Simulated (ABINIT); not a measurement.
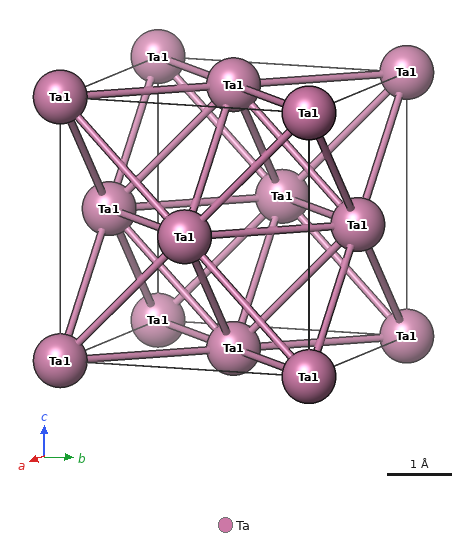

*The structure as given in the input (ball-and-stick view of the cell 4 times as large as that of the calculation, set on its symmetry axes, seen slightly off an axis; atoms are numbered from 1 in the order of the input). An atom can appear more than once, as a periodic image.*

Near neighbours in the periodic cell (some may lie outside the picture): Ta has 12 Ta at 2.96 Å.

Ta: single-point calculation

The run: single-point calculation of Ta (1 atom in the cell). Method and program: Kohn-Sham DFT of a periodic cell, PBEsol, PseudoDojo NC SR PBEsol v0.4.1 standard, no spin polarisation (ABINIT 10.8.3).

The structure derives from an entry of the Crystallography Open Database.

Input:
```
# Pseudopotentials
pp_dirpath "./"
pseudos "Ta.upf"

# Structure
acell 2.9605470994 2.9605470994 2.9605470994 Angstrom
rprim
     0.0000000000     0.7071067812     0.7071067812
     0.7071067812     0.0000000000     0.7071067812
     0.7071067812     0.7071067812     0.0000000000
ntypat 1
znucl 73
natom 1
typat 1
xred
     0.0000000000     0.0000000000     0.0000000000
chkprim 0
chksymtnons 0
tolsym 1.0e-6

# Plane-wave basis
ecut 29.0

# k points
kptopt 1
ngkpt 8 8 8
nshiftk 1
shiftk 0.0 0.0 0.0

# Exchange and correlation
ixc -116133

# Bands and occupations
nband 11
occopt 3
tsmear 0.00183747

# SCF cycle
nstep 100
tolvrs 1.0e-10

# Output
iomode 3
prtwf 0
prtden 0
prteig 0
prtebands 0
```

Launched with:
```bash
mpirun --bind-to none -np 4 abinit run.abi > log 2>&1
```

Output:
```
.Version 10.8.3 of ABINIT
 Symmetries : space group Fm -3 m (#225); Bravais cF (face-center cubic)
================================================================================
 Values of the parameters that define the memory need of the present run
     intxc =       0    ionmov =       0      iscf =       7    lmnmax =       8
     lnmax =       8     mgfft =      30  mpssoang =       4    mqgrid =    3001
     natom =       1  nloc_mem =       1    nspden =       1   nspinor =       1
    nsppol =       1      nsym =      48    n1xccc =    2501    ntypat =       1
    occopt =       3   xclevel =       2
       mpw =         938          nfft =       27000          nkpt =          29
================================================================================
================================================================================

--------------------------------------------------------------------------------
------------- Echo of variables that govern the present computation ------------
--------------------------------------------------------------------------------
 -outvars: echo values of preprocessed input variables --------
            acell      5.5946232007E+00  5.5946232007E+00  5.5946232007E+00 Bohr
              amu      1.80947900E+02
          chkprim           0
      chksymtnons           0
             ecut      2.90000000E+01 Hartree
              ixc     -116133
         kptrlatt        8    0    0      0    8    0      0    0    8
          kptrlen      4.47569856E+01
            natom           1
            nband          11
            ngfft          30      30      30
             nkpt          29
            nstep         100
             nsym          48
           ntypat           1
           occopt           3
           prtden           0
        prtebands           0
           prteig           0
            prtwf           0
            rprim      0.0000000000E+00  7.0710678120E-01  7.0710678120E-01
                       7.0710678120E-01  0.0000000000E+00  7.0710678120E-01
                       7.0710678120E-01  7.0710678120E-01  0.0000000000E+00
          spgroup         225
           tolsym      1.00000000E-06
           tolvrs      1.00000000E-10
           tsmear      1.83747000E-03 Hartree
            typat      1
            znucl       73.00000

================================================================================

 chkinp: Checking input parameters for consistency.

================================================================================
== DATASET  1 ==================================================================

--- !DatasetInfo
iteration_state: {dtset: 1, }
dimensions: {natom: 1, nkpt: 29, mband: 11, nsppol: 1, nspinor: 1, nspden: 1, mpw: 938, }
cutoff_energies: {ecut:  29.0, pawecutdg:  -1.0, }
electrons: {nelect:   1.30000000E+01, charge:   0.00000000E+00, occopt:   3.00000000E+00, tsmear:   1.83747000E-03, }
meta: {optdriver: 0, ionmov: 0, optcell: 0, iscf: 7, paral_kgb: 0, }
...

 Real(R)+Recip(G) space primitive vectors, cartesian coordinates (Bohr,Bohr^-1):
 R(1)=  0.0000000  3.9559960  3.9559960  G(1)= -0.1263904  0.1263904  0.1263904
 R(2)=  3.9559960  0.0000000  3.9559960  G(2)=  0.1263904 -0.1263904  0.1263904
 R(3)=  3.9559960  3.9559960  0.0000000  G(3)=  0.1263904  0.1263904 -0.1263904
 Unit cell volume ucvol=  1.2382192E+02 bohr^3
 Angles (23,13,12)=  6.00000000E+01  6.00000000E+01  6.00000000E+01 degrees

 getcut: wavevector=  0.0000  0.0000  0.0000  ngfft=  30  30  30
         ecut(hartree)=     29.000   => boxcut(ratio)=   2.21446

 getcut : COMMENT -
  Note that boxcut > 2.2 ; recall that boxcut=Gcut(box)/Gcut(sphere) = 2
  is sufficient for exact treatment of convolution.
  Such a large boxcut is a waste : you could raise ecut
  e.g. ecut=   35.552866 Hartrees makes boxcut=2

--- Pseudopotential description ------------------------------------------------
- pspini: atom type   1  psp file is ./Ta.upf
12 -116133 3 -1 1432                          pspcod,pspxc,lmax,lloc,mmax
     nproj     2     2     2     2

   2.82201481E+02                                ecore*ucvol(ha*bohr**3)
--------------------------------------------------------------------------------

================================================================================

--- !BeginCycle
iteration_state: {dtset: 1, }
solver: {iscf: 7, nstep: 100, nline: 4, wfoptalg: 0, }
tolerances: {tolvrs: 1.00E-10, }
...

     iter   Etot(hartree)      deltaE(h)  residm     vres2
 ETOT  1  -65.051023579150    -6.505E+01 1.095E-01 2.115E+01
 ETOT  2  -65.071207997471    -2.018E-02 5.004E-03 1.182E+00
 ETOT  3  -65.071447972635    -2.400E-04 2.481E-03 2.477E-04
 ETOT  4  -65.071448043175    -7.054E-08 1.210E-03 4.482E-06
 ETOT  5  -65.071448043931    -7.559E-10 4.122E-04 1.818E-08
 ETOT  6  -65.071448043935    -3.539E-12 3.643E-04 5.522E-12

 At SCF step    6       vres2   =  5.52E-12 < tolvrs=  1.00E-10 =>converged.

 Cartesian components of stress tensor (hartree/bohr^3)
  sigma(1 1)=  5.12763677E-07  sigma(3 2)=  0.00000000E+00
  sigma(2 2)=  5.12763677E-07  sigma(3 1)=  0.00000000E+00
  sigma(3 3)=  5.12763677E-07  sigma(2 1)=  0.00000000E+00

--- !ResultsGS
iteration_state: {dtset: 1, }
comment   : Summary of ground state results
lattice_vectors:
- [  0.0000000,   3.9559960,   3.9559960, ]
- [  3.9559960,   0.0000000,   3.9559960, ]
- [  3.9559960,   3.9559960,   0.0000000, ]
lattice_lengths: [   5.59462,    5.59462,    5.59462, ]
lattice_angles: [ 60.000,  60.000,  60.000, ] # degrees, (23, 13, 12)
lattice_volume:   1.2382192E+02
convergence: {deltae: -3.539E-12, res2:  5.522E-12, residm:  3.643E-04, diffor: null, }
etotal    :  -6.50714480E+01
entropy   :   0.00000000E+00
fermie    :   4.94847325E-01
cartesian_stress_tensor: # hartree/bohr^3
- [  5.12763677E-07,   0.00000000E+00,   0.00000000E+00, ]
- [  0.00000000E+00,   5.12763677E-07,   0.00000000E+00, ]
- [  0.00000000E+00,   0.00000000E+00,   5.12763677E-07, ]
pressure_GPa:  -1.5086E-02
xred      :
- [  0.0000E+00,   0.0000E+00,   0.0000E+00, Ta]
cartesian_forces: # hartree/bohr
- [ -0.00000000E+00,  -0.00000000E+00,  -0.00000000E+00, ]
force_length_stats: {min:   0.00000000E+00, max:   0.00000000E+00, mean:   0.00000000E+00, }
...

 Integrated electronic density in atomic spheres:
 ------------------------------------------------
 Atom  Sphere_radius  Integrated_density
    1        2.00000          9.25398016
================================================================================

 ----iterations are completed or convergence reached----

 Mean square residual over all n,k,spin=   24.760E-07; max=  36.425E-05
 reduced coordinates (array xred) for    1 atoms
       0.000000000000      0.000000000000      0.000000000000
 rms dE/dt=  0.0000E+00; max dE/dt=  0.0000E+00; dE/dt below (all hartree)
    1       0.000000000000      0.000000000000      0.000000000000

 cartesian coordinates (angstrom) at end:
    1      0.00000000000000     0.00000000000000     0.00000000000000

 cartesian forces (hartree/bohr) at end:
    1     -0.00000000000000    -0.00000000000000    -0.00000000000000
 frms,max,avg= 0.0000000E+00 0.0000000E+00   0.000E+00  0.000E+00  0.000E+00 h/b

 cartesian forces (eV/Angstrom) at end:
    1     -0.00000000000000    -0.00000000000000    -0.00000000000000
 frms,max,avg= 0.0000000E+00 0.0000000E+00   0.000E+00  0.000E+00  0.000E+00 e/A
 length scales=  5.594623200717  5.594623200717  5.594623200717 bohr
              =  2.960547099400  2.960547099400  2.960547099400 angstroms
 Fermi (or HOMO) energy (hartree) =   0.49485   Average Vxc (hartree)=  -0.48292
 Eigenvalues (hartree) for nkpt=  29  k points:
 kpt#   1, nband= 11, wtk=  0.00195, kpt=  0.0000  0.0000  0.0000 (reduced coord)
  -1.98665   -0.73497   -0.73497   -0.73497    0.19385    0.51172    0.51172    0.51172
   0.62501    0.62501    0.94522
      occupation numbers for kpt#   1
   2.00000    2.00000    2.00000    2.00000    2.00000    0.00021    0.00021    0.00021
   0.00000    0.00000    0.00000
 prteigrs : prtvol=0 or 1, do not print more k-points.

--- !EnergyTerms
iteration_state     : {dtset: 1, }
comment             : Components of total free energy in Hartree
kinetic             :  1.71097462748686E+01
hartree             :  7.42492812654813E+00
xc                  : -1.46894737472032E+01
Ewald energy        : -4.89662837021652E+01
psp_core            :  2.27909149111026E+00
local_psp           : -3.27851552649020E+01
non_local_psp       :  4.55628898627686E+00
internal            : -6.50708578354665E+01
'-kT*entropy'       : -5.90208467996237E-04
total_energy        : -6.50714480439345E+01
total_energy_eV     : -1.77068430630879E+03
band_energy         : -6.43953603632347E+00
...

 Cartesian components of stress tensor (hartree/bohr^3)
  sigma(1 1)=  5.12763677E-07  sigma(3 2)=  0.00000000E+00
  sigma(2 2)=  5.12763677E-07  sigma(3 1)=  0.00000000E+00
  sigma(3 3)=  5.12763677E-07  sigma(2 1)=  0.00000000E+00

-Cartesian components of stress tensor (GPa)         [Pressure= -1.5086E-02 GPa]
- sigma(1 1)=  1.50860282E-02  sigma(3 2)=  0.00000000E+00
- sigma(2 2)=  1.50860282E-02  sigma(3 1)=  0.00000000E+00
- sigma(3 3)=  1.50860282E-02  sigma(2 1)=  0.00000000E+00

== END DATASET(S) ==============================================================
================================================================================

 -outvars: echo values of variables after computation  --------
            acell      5.5946232007E+00  5.5946232007E+00  5.5946232007E+00 Bohr
           etotal     -6.5071448044E+01
            fcart     -0.0000000000E+00 -0.0000000000E+00 -0.0000000000E+00
            rprim      0.0000000000E+00  7.0710678120E-01  7.0710678120E-01
                       7.0710678120E-01  0.0000000000E+00  7.0710678120E-01
                       7.0710678120E-01  7.0710678120E-01  0.0000000000E+00
           strten      5.1276367728E-07  5.1276367727E-07  5.1276367726E-07
                       0.0000000000E+00  0.0000000000E+00  0.0000000000E+00
 Calculation completed.
```

Results in brief:

| quantity | value |
| --- | --- |
| outcome | converged |
| space group (tolerance 0.01 Å) | Fm-3m (225) |
| electrons treated | 13 |
| free energy | −1770.6843 eV |
| Fermi energy | 13.465 eV |
| gap on the k-point mesh | none (metallic) |
| pressure | −0.02 GPa |
| largest force (length of the vector) | under 0.001 eV/Å |
| hardware | 4 threads of Arm Neoverse V1, 24 GiB of memory available, shared host |
| wall time | 3.1 s (CPU time 12 s) |
| peak memory | 0.28 GiB |

Spin–orbit coupling is left out, which matters for Ta.
